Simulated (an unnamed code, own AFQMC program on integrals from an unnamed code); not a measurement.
# C₃H₈Ga (doublet): AFQMC on the coupled-cluster ladder as a fragment species, def2-SVP

How near does AFQMC come to the top of the ladder for C₃H₈Ga (doublet)?

Program: unnamed code, Gaussian basis, and an in-house AFQMC program on its integrals; all values are calculated. Level of theory: def2-SVP, frozen cores. These are calculated values, not measurements.

Plan: PBE (unrestricted); CCSD(T) on UHF; r2SCAN (unrestricted); PBE0 (unrestricted); B3LYP (unrestricted); CCSD(T) on UHF; MP2 on UHF; PBE (unrestricted); r2SCAN (unrestricted); wB97M-V (unrestricted); PBE0 (unrestricted); B2PLYP (unrestricted); B3LYP (unrestricted); wB97M-V (unrestricted); B2PLYP (unrestricted); Phaseless AFQMC, CISD trial on UHF.

19 further runs of the same task are left out: 3 that didn't finish, 16 set aside as unsound or not needed.

**1. The system**

The geometry is a PBE0/def2-SVP stationary point (not a proven minimum). No spin-orbit coupling is included. The filled d shell of Ga may be among the frozen orbitals whatever the setting's name suggests; the logs give the count.

12 atoms, charge 0, spin multiplicity 2.

Atoms are counted from 1 here; the program's logs count them from 0.

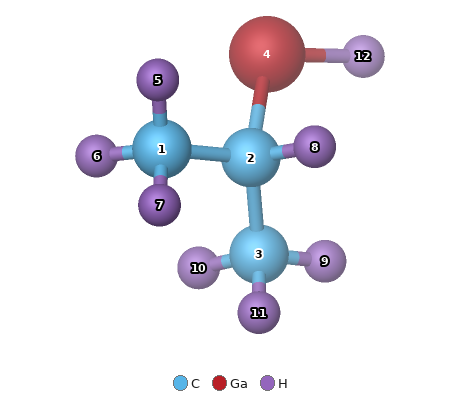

The structure; carbon blue, gallium red, hydrogen purple; atoms are numbered from 1 in the order of the file.

**2. PBE (unrestricted)**

in.yaml reads:

```yaml
crystal:
  periodic: [false, false, false]
  atoms:
    - {symbol: C, position_ang: [-1.335525, -0.671069, 0.096759]}
    - {symbol: C, position_ang: [-0.021287, 0.054154, 0.342781]}
    - {symbol: C, position_ang: [1.185246, -0.881395, 0.310502]}
    - {symbol: Ga, position_ang: [0.339139, 1.621906, -0.884492]}
    - {symbol: H, position_ang: [-2.202748, 0.004789, 0.156449]}
    - {symbol: H, position_ang: [-1.358334, -1.139788, -0.901031]}
    - {symbol: H, position_ang: [-1.493953, -1.477508, 0.835790]}
    - {symbol: H, position_ang: [-0.055058, 0.550077, 1.333323]}
    - {symbol: H, position_ang: [2.130846, -0.359754, 0.529877]}
    - {symbol: H, position_ang: [1.296186, -1.374831, -0.670173]}
    - {symbol: H, position_ang: [1.079985, -1.689899, 1.057420]}
    - {symbol: H, position_ang: [1.675382, 2.478667, -0.608366]}
basis:
  gaussian: {orbitals: def2-SVP}
magnetization: {spin_polarized: true, initial_magnetization: 1}
hamiltonian: {xc: {name: PBE}}
output: {orbitals: {seedname: orbitals}}
```

On the command line:

```console
$ dft run in.yaml --threads 1 --pin off --events-out ev --progress --plain --max-ram 5632MiB --backend cpu
```

The program printed:

```text
Functional definition: PBE
  name "PBE"
  cite "Perdew, Burke & Ernzerhof, Phys. Rev. Lett. 77, 3865 (1996) doi:10.1103/PhysRevLett.77.3865"
  parent pbe
  parameter kappa = 0.804
  parameter beta = 0.06672455060314922
  exchange = pbe_x(kappa = kappa, mu = beta*pi^2/3)
  correlation = pbe_c(beta = beta)
1293 factors; their error is unknown
mean field evaluation 1: about -55582.1746 eV, gradient 5.3e1 eV
mean field evaluation 2: about -55474.8195 eV, gradient 1.3e2 eV
mean field evaluation 4: about -55595.6800 eV, gradient 1.2e1 eV
mean field evaluation 8: about -55596.4634 eV, gradient 2.2e-1 eV
mean field evaluation 16: about -55596.4054 eV, gradient 4.2e-4 eV
mean field -55596.40542169 eV, -2043.1302146501 hartree, gradient 2.1e-5 eV, S^2 0.751235; 0 other end points of the search recorded, 0 dependent functions left out
reference -55596.40546064 eV, -2043.1302160816 hartree; 29, 28 occupied and 85, 86 virtual orbitals, 1293 factors
Total energy: -55596.40546064 eV, -2043.1302160816 hartree
```

Run time: 4.2 s. Hardware: 1 thread of AMD EPYC 7R13 (Zen 3), shared host; peak memory 2.7 GiB.

From the report: ⟨S²⟩ of the determinant 0.751 (pure doublet: 0.75).

**3. CCSD(T) on UHF**

in.yaml, as its differences from that of step 2:

```diff
@@ -18,3 +18,2 @@
 magnetization: {spin_polarized: true, initial_magnetization: 1}
-hamiltonian: {xc: {name: PBE}}
-output: {orbitals: {seedname: orbitals}}
+correlation: {method: ccsd_t, electrons: outside_noble_gas, hamiltonian_folder: ham}
```

On the command line:

```console
$ dft run in.yaml --threads 1 --pin off --events-out ev --progress --plain --max-ram 16896MiB --backend cuda --devices 0, --max-vram 18GiB
```

The program printed:

```text
Functional definition: HF
  name "HF"
  cite "Fock, Z. Phys. 61, 126 (1930) doi:10.1007/BF01340294"
  parent pbe
  exchange = exact_x
  correlation = 0
1179 factors; integrals over basis functions are off by at most 1.4e-3 eV
mean field evaluation 1: about -55538.7691 eV, gradient 2.1e1 eV
mean field evaluation 2: about -55538.8384 eV, gradient 2.1e1 eV
mean field evaluation 4: about -55541.8986 eV, gradient 3.0e0 eV
mean field evaluation 8: about -55541.9947 eV, gradient 1.7e-1 eV
mean field evaluation 16: about -55541.2736 eV, gradient 1.0e1 eV
mean field evaluation 32: about -55540.0190 eV, gradient 1.5e-1 eV
mean field evaluation 64: about -55540.0252 eV, gradient 4.6e-2 eV
mean field -55541.99573781 eV, -2041.1306956475 hartree, gradient 1.6e-6 eV, S^2 0.756542; 1 other end points of the search recorded, 0 dependent functions left out
determinant -55541.99573781 eV, -2041.1306956475 hartree, with singles and doubles -55556.76872442 eV, -2041.6735928920 hartree
determinant -55540.02496361 eV, -2041.0582710317 hartree, with singles and doubles -55554.96369989 eV, -2041.6072594640 hartree
17 core orbitals not correlated: weight in the atoms' cores, before any rotation towards them, 0.993 or more for the frozen orbitals, at most 0.008 for the correlated occupied ones
reference -55541.99573781 eV, -2041.1306956475 hartree; 12, 11 occupied and 85, 86 virtual orbitals, 1179 factors
second order -13.27249826 eV of doubles, -0.00000000 eV of singles
cycle   1  -14.77293842 eV  change    4.8e-5 eV  update   7.2e-4
cycle   2  -14.77284673 eV  change    9.2e-5 eV  update   4.9e-4
cycle   3  -14.77267056 eV  change    1.8e-4 eV  update   2.5e-4
cycle   4  -14.77270542 eV  change   -3.5e-5 eV  update   1.0e-4
cycle   5  -14.77287068 eV  change   -1.7e-4 eV  update   5.2e-5
cycle   6  -14.77292903 eV  change   -5.8e-5 eV  update   3.2e-5
cycle   7  -14.77286140 eV  change    6.8e-5 eV  update   1.6e-5
cycle   8  -14.77284101 eV  change    2.0e-5 eV  update   7.6e-6
perturbative correction -0.44282250 eV, -0.0162734267 hartree
Total energy: -55557.21140132 eV, -2041.6898609680 hartree
```

Wall time 8.5 s (1 × NVIDIA H100 80GB HBM3 with 1 thread of AMD EPYC 7R13 (Zen 3), shared host); peak host memory 2.7 GiB.

From the report: ⟨S²⟩ of the determinant 0.757 (pure doublet: 0.75); correlation -15.2157 eV; T1 0.010; largest double amplitude 0.03.

This run also writes the integrals to the folder ham.

**4. r2SCAN (unrestricted)**

in.yaml, as its differences from that of step 3:

```diff
@@ -18,2 +18,2 @@
 magnetization: {spin_polarized: true, initial_magnetization: 1}
-correlation: {method: ccsd_t, electrons: outside_noble_gas, hamiltonian_folder: ham}
+hamiltonian: {xc: {name: r2SCAN}}
```

On the command line:

```console
$ dft run in.yaml --threads 1 --pin off --events-out ev --progress --plain --max-ram 5632MiB --backend cpu
```

The program printed:

```text
Functional definition: r2SCAN
  name "r2SCAN"
  cite "Furness, Kaplan, Ning, Perdew & Sun, J. Phys. Chem. Lett. 11, 8208 (2020) doi:10.1021/acs.jpclett.0c02405"
  cite "Furness, Kaplan, Ning, Perdew & Sun, J. Phys. Chem. Lett. 11, 9248 (2020) doi:10.1021/acs.jpclett.0c03077"
  parent r2scan
  parameter k0 = 0.174
  parameter k1 = 0.065
  parameter a1 = 4.9479
  exchange = r2scan_x(k0 = k0, k1 = k1, a1 = a1)
  correlation = r2scan_c
1293 factors; their error is unknown
mean field evaluation 1: about -55595.5620 eV, gradient 4.7e1 eV
mean field evaluation 2: about -55540.6413 eV, gradient 1.0e2 eV
mean field evaluation 4: about -55606.5354 eV, gradient 8.3e0 eV
mean field evaluation 8: about -55606.8812 eV, gradient 2.0e-1 eV
mean field evaluation 16: about -55606.8221 eV, gradient 7.2e-4 eV
mean field -55606.82213995 eV, -2043.5130219853 hartree, gradient 6.0e-5 eV, S^2 0.753077; 0 other end points of the search recorded, 0 dependent functions left out
reference -55606.82215447 eV, -2043.5130225191 hartree; 29, 28 occupied and 85, 86 virtual orbitals, 1293 factors
Total energy: -55606.82215447 eV, -2043.5130225191 hartree
```

Run time: 9 s. Hardware: 1 thread of AMD EPYC 7R13 (Zen 3), shared host; peak memory 2.7 GiB.

From the report: ⟨S²⟩ of the determinant 0.753 (pure doublet: 0.75).

**5. PBE0 (unrestricted)**

in.yaml, as its differences from that of step 4:

```diff
@@ -18,2 +18,3 @@
 magnetization: {spin_polarized: true, initial_magnetization: 1}
-hamiltonian: {xc: {name: r2SCAN}}
+hamiltonian: {xc: {name: PBE0}}
+output: {orbitals: {seedname: orbitals}}
```

The command is unchanged.

The program printed:

```text
Functional definition: PBE0
  name "PBE0"
  cite "Adamo & Barone, J. Chem. Phys. 110, 6158 (1999) doi:10.1063/1.478522"
  cite "Perdew, Burke & Ernzerhof, Phys. Rev. Lett. 77, 3865 (1996) doi:10.1103/PhysRevLett.77.3865"
  parent pbe
  parameter a = 0.25
  parameter kappa = 0.804
  parameter beta = 0.06672455060314922
  exchange = (1 - a)*pbe_x(kappa = kappa, mu = beta*pi^2/3) + a*exact_x
  correlation = pbe_c(beta = beta)
1179 factors; integrals over basis functions are off by at most 1.4e-3 eV
mean field evaluation 1: about -55589.6585 eV, gradient 4.1e1 eV
mean field evaluation 2: about -55578.6171 eV, gradient 6.0e1 eV
mean field evaluation 4: about -55598.0853 eV, gradient 3.3e0 eV
mean field evaluation 8: about -55598.2707 eV, gradient 1.4e-1 eV
mean field evaluation 16: about -55598.2709 eV, gradient 4.5e-4 eV
mean field -55598.27087137 eV, -2043.1987686613 hartree, gradient 4.4e-5 eV, S^2 0.752239; 0 other end points of the search recorded, 0 dependent functions left out
reference -55598.27090137 eV, -2043.1987697638 hartree; 29, 28 occupied and 85, 86 virtual orbitals, 1179 factors
Total energy: -55598.27090137 eV, -2043.1987697638 hartree
```

Wall time 6.5 s (1 thread of AMD EPYC 7R13 (Zen 3), shared host); peak memory 2.7 GiB.

From the report: ⟨S²⟩ of the determinant 0.752 (pure doublet: 0.75).

**6. B3LYP (unrestricted)**

in.yaml, as its differences from that of step 5:

```diff
@@ -18,3 +18,2 @@
 magnetization: {spin_polarized: true, initial_magnetization: 1}
-hamiltonian: {xc: {name: PBE0}}
-output: {orbitals: {seedname: orbitals}}
+hamiltonian: {xc: {name: B3LYP}}
```

Launched as before.

The program printed:

```text
Functional definition: B3LYP
  name "B3LYP"
  cite "Stephens, Devlin, Chabalowski & Frisch, J. Phys. Chem. 98, 11623 (1994) doi:10.1021/j100096a001"
  cite "Becke, Phys. Rev. A 38, 3098 (1988) doi:10.1103/PhysRevA.38.3098"
  cite "Lee, Yang & Parr, Phys. Rev. B 37, 785 (1988) doi:10.1103/PhysRevB.37.785"
  cite "Vosko, Wilk & Nusair, Can. J. Phys. 58, 1200 (1980) doi:10.1139/p80-159"
  parameter a0 = 0.2
  parameter ax = 0.72
  parameter ac = 0.81
  exchange = (1 - a0 - ax)*slater_x + ax*b88_x + a0*exact_x
  correlation = (1 - ac)*vwn_rpa_c + ac*lyp_c
1179 factors; integrals over basis functions are off by at most 1.4e-3 eV
mean field evaluation 1: about -55600.1100 eV, gradient 4.5e1 eV
mean field evaluation 2: about -55576.1626 eV, gradient 7.8e1 eV
mean field evaluation 4: about -55610.3931 eV, gradient 5.6e0 eV
mean field evaluation 8: about -55610.6522 eV, gradient 2.4e-1 eV
mean field evaluation 16: about -55610.6526 eV, gradient 6.1e-4 eV
mean field -55610.65262935 eV, -2043.6537898744 hartree, gradient 4.5e-5 eV, S^2 0.752128; 0 other end points of the search recorded, 0 dependent functions left out
reference -55610.65287577 eV, -2043.6537989302 hartree; 29, 28 occupied and 85, 86 virtual orbitals, 1179 factors
Total energy: -55610.65287577 eV, -2043.6537989302 hartree
```

Wall time 6 s (1 thread of AMD EPYC 7R13 (Zen 3), shared host); peak memory 2.7 GiB.

From the report: ⟨S²⟩ of the determinant 0.752 (pure doublet: 0.75).

**7. CCSD(T) on UHF**

in.yaml, as its differences from that of step 6:

```diff
@@ -16,4 +16,4 @@
 basis:
-  gaussian: {orbitals: def2-SVP}
+  gaussian: {orbitals: def2-TZVPP}
 magnetization: {spin_polarized: true, initial_magnetization: 1}
-hamiltonian: {xc: {name: B3LYP}}
+correlation: {method: ccsd_t, electrons: outside_noble_gas}
```

On the command line:

```console
$ dft run in.yaml --threads 1 --pin off --events-out ev --progress --plain --max-ram 16896MiB --backend cuda --devices 0, --max-vram 18GiB
```

The program printed:

```text
Functional definition: HF
  name "HF"
  cite "Fock, Z. Phys. 61, 126 (1930) doi:10.1007/BF01340294"
  parent pbe
  exchange = exact_x
  correlation = 0
1491 factors; integrals over basis functions are off by at most 1.2e-3 eV
mean field evaluation 1: about -55547.8387 eV, gradient 2.6e1 eV
mean field evaluation 2: about -55547.8418 eV, gradient 2.6e1 eV
mean field evaluation 4: about -55552.0894 eV, gradient 3.4e0 eV
mean field evaluation 8: about -55552.2209 eV, gradient 2.2e-1 eV
mean field evaluation 16: about -55552.2046 eV, gradient 1.1e0 eV
mean field evaluation 32: about -55550.2677 eV, gradient 4.9e-1 eV
mean field evaluation 64: about -55550.2815 eV, gradient 6.5e-4 eV
mean field -55552.22239630 eV, -2041.5065184154 hartree, gradient 8.9e-6 eV, S^2 0.758038; 1 other end points of the search recorded, 0 dependent functions left out
determinant -55552.22239630 eV, -2041.5065184154 hartree, with singles and doubles -55569.96118168 eV, -2042.1584067540 hartree
determinant -55550.28148800 eV, -2041.4351913509 hartree, with singles and doubles -55568.13986774 eV, -2042.0914747014 hartree
17 core orbitals not correlated: weight in the atoms' cores, before any rotation towards them, 0.992 or more for the frozen orbitals, at most 0.009 for the correlated occupied ones
reference -55552.22239630 eV, -2041.5065184154 hartree; 12, 11 occupied and 224, 225 virtual orbitals, 1491 factors
second order -16.16046064 eV of doubles, -0.00000000 eV of singles
cycle   1  -17.41685598 eV  change    -1.3e0 eV  update   2.7e-2
cycle   2  -17.45161716 eV  change   -3.5e-2 eV  update   6.5e-3
cycle   3  -17.45141426 eV  change    2.0e-4 eV  update   2.7e-3
cycle   4  -17.45209189 eV  change   -6.8e-4 eV  update   9.3e-4
cycle   5  -17.45249282 eV  change   -4.0e-4 eV  update   4.2e-4
cycle   6  -17.45251602 eV  change   -2.3e-5 eV  update   1.7e-4
cycle   7  -17.45262611 eV  change   -1.1e-4 eV  update   8.4e-5
cycle   8  -17.45263982 eV  change   -1.4e-5 eV  update   4.5e-5
cycle   9  -17.45261414 eV  change    2.6e-5 eV  update   2.9e-5
perturbative correction -0.67652591 eV, -0.0248618686 hartree
Total energy: -55570.35153635 eV, -2042.1727520239 hartree
```

Wall time 19 s (1 × NVIDIA H100 80GB HBM3 with 1 thread of AMD EPYC 7R13 (Zen 3), shared host); peak host memory 2.7 GiB.

From the report: ⟨S²⟩ of the determinant 0.758 (pure doublet: 0.75); correlation -18.1291 eV; T1 0.011; largest double amplitude 0.02.

**8. MP2 on UHF**

in.yaml, as its differences from that of step 7:

```diff
@@ -16,4 +16,4 @@
 basis:
-  gaussian: {orbitals: def2-TZVPP}
+  gaussian: {orbitals: "def2-QZVPP.json"}
 magnetization: {spin_polarized: true, initial_magnetization: 1}
-correlation: {method: ccsd_t, electrons: outside_noble_gas}
+correlation: {method: mp2, electrons: outside_noble_gas}
```

Launched as before.

The program printed:

```text
Functional definition: HF
  name "HF"
  cite "Fock, Z. Phys. 61, 126 (1930) doi:10.1007/BF01340294"
  parent pbe
  exchange = exact_x
  correlation = 0
3013 factors; integrals over basis functions are off by at most 9.2e-4 eV
mean field evaluation 1: about -55548.3474 eV, gradient 2.9e1 eV
mean field evaluation 2: about -55548.3487 eV, gradient 2.9e1 eV
mean field evaluation 4: about -55553.3176 eV, gradient 3.6e0 eV
mean field evaluation 8: about -55553.4677 eV, gradient 2.6e-1 eV
mean field -55553.46964224 eV, -2041.5523538581 hartree, gradient 1.5e-6 eV, S^2 0.758115; 0 other end points of the search recorded, 0 dependent functions left out
17 core orbitals not correlated: weight in the atoms' cores, before any rotation towards them, 0.992 or more for the frozen orbitals, at most 0.010 for the correlated occupied ones
reference -55553.46964224 eV, -2041.5523538581 hartree; 12, 11 occupied and 471, 472 virtual orbitals, 3013 factors
second order -17.15420971 eV of doubles, -0.00000000 eV of singles
Total energy: -55570.62385195 eV, -2042.1827594375 hartree
```

Wall time 10 s (1 × NVIDIA H100 80GB HBM3 with 1 thread of AMD EPYC 7R13 (Zen 3), shared host); peak host memory 2.7 GiB.

From the report: ⟨S²⟩ of the determinant 0.758 (pure doublet: 0.75).

**9. PBE (unrestricted)**

in.yaml, as its differences from that of step 8:

```diff
@@ -16,4 +16,5 @@
 basis:
-  gaussian: {orbitals: "def2-QZVPP.json"}
+  gaussian: {orbitals: def2-TZVP}
 magnetization: {spin_polarized: true, initial_magnetization: 1}
-correlation: {method: mp2, electrons: outside_noble_gas}
+hamiltonian: {xc: {name: PBE}}
+output: {orbitals: {seedname: orbitals}}
```

Launched as before.

The program printed:

```text
Functional definition: PBE
  name "PBE"
  cite "Perdew, Burke & Ernzerhof, Phys. Rev. Lett. 77, 3865 (1996) doi:10.1103/PhysRevLett.77.3865"
  parent pbe
  parameter kappa = 0.804
  parameter beta = 0.06672455060314922
  exchange = pbe_x(kappa = kappa, mu = beta*pi^2/3)
  correlation = pbe_c(beta = beta)
1260 factors; their error is unknown
mean field evaluation 1: about -55587.7937 eV, gradient 6.4e1 eV
mean field evaluation 2: about -55448.3409 eV, gradient 1.5e2 eV
mean field evaluation 4: about -55605.4416 eV, gradient 1.6e1 eV
mean field evaluation 8: about -55606.7172 eV, gradient 1.4e-1 eV
mean field evaluation 16: about -55606.6743 eV, gradient 7.3e-4 eV
mean field -55606.67433209 eV, -2043.5075901467 hartree, gradient 1.8e-5 eV, S^2 0.751510; 0 other end points of the search recorded, 0 dependent functions left out
reference -55606.67438043 eV, -2043.5075919232 hartree; 29, 28 occupied and 160, 161 virtual orbitals, 1260 factors
Total energy: -55606.67438043 eV, -2043.5075919232 hartree
```

It took 3.7 s on 1 × NVIDIA H100 80GB HBM3 with 1 thread of AMD EPYC 7R13 (Zen 3), shared host; peak host memory 2.7 GiB.

From the report: ⟨S²⟩ of the determinant 0.752 (pure doublet: 0.75).

**10. r2SCAN (unrestricted)**

in.yaml, as its differences from that of step 9:

```diff
@@ -18,3 +18,2 @@
 magnetization: {spin_polarized: true, initial_magnetization: 1}
-hamiltonian: {xc: {name: PBE}}
-output: {orbitals: {seedname: orbitals}}
+hamiltonian: {xc: {name: r2SCAN}}
```

The command is unchanged.

The program printed:

```text
Functional definition: r2SCAN
  name "r2SCAN"
  cite "Furness, Kaplan, Ning, Perdew & Sun, J. Phys. Chem. Lett. 11, 8208 (2020) doi:10.1021/acs.jpclett.0c02405"
  cite "Furness, Kaplan, Ning, Perdew & Sun, J. Phys. Chem. Lett. 11, 9248 (2020) doi:10.1021/acs.jpclett.0c03077"
  parent r2scan
  parameter k0 = 0.174
  parameter k1 = 0.065
  parameter a1 = 4.9479
  exchange = r2scan_x(k0 = k0, k1 = k1, a1 = a1)
  correlation = r2scan_c
1260 factors; their error is unknown
mean field evaluation 1: about -55601.6478 eV, gradient 5.7e1 eV
mean field evaluation 2: about -55502.0026 eV, gradient 1.2e2 eV
mean field evaluation 4: about -55616.5195 eV, gradient 1.0e1 eV
mean field evaluation 8: about -55617.0193 eV, gradient 3.1e-1 eV
mean field evaluation 16: about -55616.9745 eV, gradient 5.9e-3 eV
mean field -55616.97453010 eV, -2043.8861154419 hartree, gradient 7.0e-5 eV, S^2 0.753762; 0 other end points of the search recorded, 0 dependent functions left out
reference -55616.97454643 eV, -2043.8861160420 hartree; 29, 28 occupied and 160, 161 virtual orbitals, 1260 factors
Total energy: -55616.97454643 eV, -2043.8861160420 hartree
```

Wall time 4.3 s (1 × NVIDIA H100 80GB HBM3 with 1 thread of AMD EPYC 7R13 (Zen 3), shared host); peak host memory 2.7 GiB.

From the report: ⟨S²⟩ of the determinant 0.754 (pure doublet: 0.75).

**11. wB97M-V (unrestricted)**

in.yaml, as its differences from that of step 10:

```diff
@@ -16,4 +16,5 @@
 basis:
-  gaussian: {orbitals: def2-TZVP}
+  gaussian: {orbitals: def2-SVP}
 magnetization: {spin_polarized: true, initial_magnetization: 1}
-hamiltonian: {xc: {name: r2SCAN}}
+hamiltonian: {xc: {name: wB97M-V}}
+output: {orbitals: {seedname: orbitals}}
```

On the command line:

```console
$ dft run in.yaml --threads 1 --pin off --events-out ev --progress --plain --max-ram 5632MiB --backend cpu
```

The program printed:

```text
Functional definition: wB97M-V
  name "wB97M-V"
  cite "Mardirossian & Head-Gordon, J. Chem. Phys. 144, 214110 (2016) doi:10.1063/1.4952647"
  cite "Becke, J. Chem. Phys. 107, 8554 (1997) doi:10.1063/1.475007"
  cite "Vydrov & Van Voorhis, J. Chem. Phys. 133, 244103 (2010) doi:10.1063/1.3521275"
  # Of w^i u^j: cxij and so on, Table III.
  parameter omega = 0.3/bohr
  parameter cx = 0.15
  parameter cx01 = 1.007
  parameter cx10 = 0.259
  parameter css00 = 0.443
  parameter css04 = -1.437
  parameter css10 = -4.535
  parameter css20 = -3.390
  parameter css43 = 4.278
  parameter cos00 = 1.000
  parameter cos10 = 1.358
  parameter cos20 = 2.924
  parameter cos21 = -8.812
  parameter cos60 = -1.390
  parameter cos61 = 9.142
  parameter b = 6.0
  parameter c = 0.01
  gx(w, u) = 1 - cx + cx01*u + cx10*w
  gss(w, u) = css00 + css04*u^4 + css10*w + css20*w^2 + css43*w^4*u^3
  gos(w, u) = cos00 + cos10*w + (cos20 + cos21*u)*w^2 + (cos60 + cos61*u)*w^6
  exchange = spin_sum(e_x_unif_sr(omega)*gx(b97_w, b97_u_x)) + cx*exact_x_sr(omega) + exact_x_lr(omega)
  correlation = spin_sum(e_c_pw_mod_same_spin*gss(b97_w, b97_u_same))
      + integral(e_c_pw_mod_opposite_spin*gos(b97_w_opposite, b97_u_opposite)) + vv10(b, c)
1179 factors; integrals over basis functions are off by at most 1.4e-3 eV
331 factors; integrals over basis functions are off by at most 7.1e-6 eV
mean field evaluation 1: about -55599.1596 eV, gradient 3.1e1 eV
mean field evaluation 2: about -55600.3128 eV, gradient 2.8e1 eV
mean field evaluation 4: about -55603.9364 eV, gradient 1.3e0 eV
mean field evaluation 8: about -55604.0333 eV, gradient 8.0e-2 eV
mean field evaluation 16: about -55604.0334 eV, gradient 2.8e-4 eV
mean field -55604.03344954 eV, -2043.4105395030 hartree, gradient 7.4e-5 eV, S^2 0.752550; 0 other end points of the search recorded, 0 dependent functions left out
reference -55604.03349584 eV, -2043.4105412046 hartree; 29, 28 occupied and 85, 86 virtual orbitals, 1179 factors
Total energy: -55604.03349584 eV, -2043.4105412046 hartree
```

It took 21 s on 1 thread of AMD EPYC 7R13 (Zen 3), shared host; peak memory 2.7 GiB.

From the report: ⟨S²⟩ of the determinant 0.753 (pure doublet: 0.75).

[end of part 1 of 2]
